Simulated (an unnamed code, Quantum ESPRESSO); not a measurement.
Consider BN, space group P6_3/mmc.

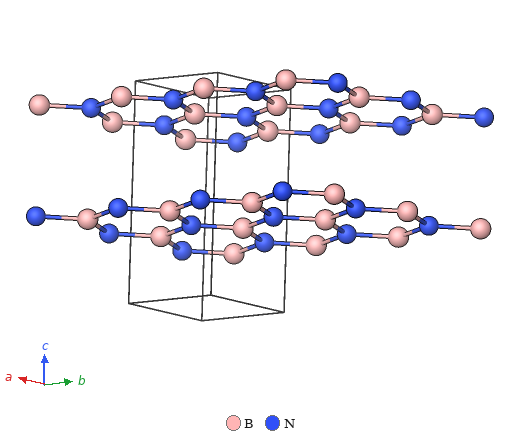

The structure (boron pink, nitrogen blue). 3×4×1 cells are drawn.

It takes space group P6_3/mmc (No. 194, hexagonal). Conventional cell: a = 2.488 Å, b = 2.488 Å, c = 6.415 Å, α = 90.00°, β = 90.00°, γ = 120.00°. Nearest to B lie 3 N at 1.44 Å. Nearest to N lie 3 B at 1.44 Å. Farther neighbours and most contacts between anions are not listed.

```xyz
4
Lattice="2.4879 0.0000 0.0000 -1.2440 2.1546 0.0000 0.0000 0.0000 6.4154" Properties=species:S:1:pos:R:3 pbc="T T T"
B     0.0000    1.4364    1.6038
B     1.2440    0.7182    4.8115
N     0.0000    1.4364    4.8115
N     1.2440    0.7182    1.6038
```

Method: DFT LDA, scalar-relativistic, plane waves, PseudoDojo norm-conserving pseudopotentials (unnamed code). Settings: cutoff 979.61 eV, 9×9×4 k-mesh, fixed occupations, 3×3×1 q-mesh.

The database entry behind the starting cell differs from later determinations by our own check (about 0.3 % short, minor phase), so it need not match the best structure at ambient conditions.

**Question.** Give the high-frequency dielectric tensor at this level of theory.

With one main axis (hexagonal system), two principal values must be equal and the third, along that axis, is free. The principal values of the high-frequency dielectric tensor are 2.90, 4.88 and 4.88.

High-frequency dielectric tensor:

```
4.88 0.00 0.00
0.00 4.88 0.00
0.00 0.00 2.90
```

Run time: 76 s on 4 threads of Intel Xeon Platinum 8175M at 2.50GHz (Skylake/Cascade Lake), shared host (unnamed code, DFPT phonons, LDA, BN, 4 atoms, k-mesh 9×9×4, cutoff 979.6 eV, q-mesh 3×3×1).

[Host names and launcher messages were left out of these logs when they were recorded.]

[Logs are printed without paths, hosts, clocks, repeated set-up lines and the standing remarks that a program may print on its own settings, such as how far it seeks lower states.]

[Hosts, paths, dates, database ids (printed as entryN), source tags and the programs' standing remarks are cut or masked in the printed files.]

[This study's Quantum ESPRESSO runs used version 7.5.]
